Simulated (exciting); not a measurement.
# X-ray absorption near the Si K edge of SiO₂, electron and core hole interacting

SiO₂ (space group P3₂21, No. 154), a = 4.916 Å and c = 5.408 Å. The absorbing Si atom has four O at 1.61 Å as nearest neighbours. The Si K edge comes from the Bethe–Salpeter equation on PBEsol bands in exciting, an all-electron program, with 38 empty bands on 3 × 3 × 3 k-points and a Lorentzian half width of 0.45 eV. The legend names which part of the interaction between the excited electron and the core hole is kept.

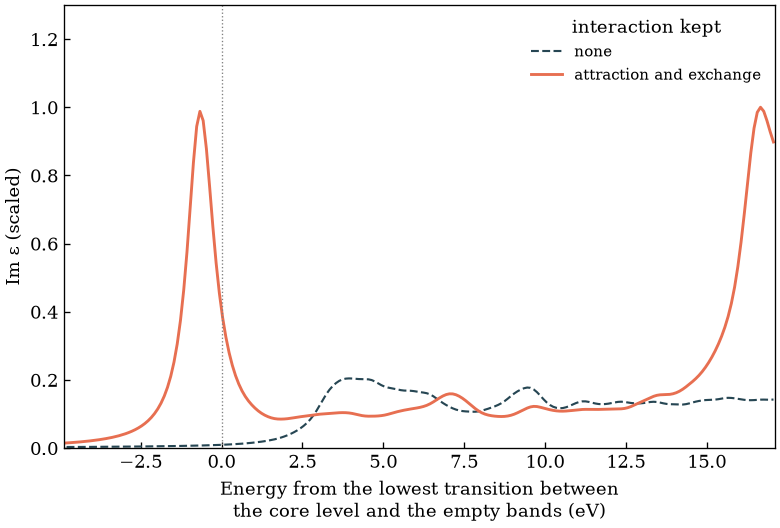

In the range drawn the curve without any interaction is highest at 4.0 eV, the one with the full interaction at the end of the range. Of the absorption drawn, the part below 3 eV rises from 6 to 36 %: the attraction between the electron and the hole moves weight down. The maximum at −0.7 eV lies under the onset: there the electron is bound to the core hole. On 27 k-points such energies aren't converged. Fine structure above the first lines is partly a ripple of the mesh.

Values given without a source come from calculations.

Measured cost of this study's runs, whether or not they are used above (exciting, PBEsol, LAPW, SiO2, 9 atoms, k-mesh 3×3×3), on shared hosts:

| run | empty bands | hardware | runs | wall time |
| --- | --- | --- | --- | --- |
| SCF | – | 4 MPI ranks of Arm Neoverse V1 | 2 | 7.4 to 7.9 min each |
| core-level BSE | 38 | 4 MPI ranks of Arm Neoverse V1 | 1 | 20 min |
| independent-particle core spectrum, from stored matrix elements | 38 | 4 threads of Arm Neoverse V1 | 1 | 1.5 s |

Each time is that of one step. Some steps read the files of earlier runs, which need not all be listed here.
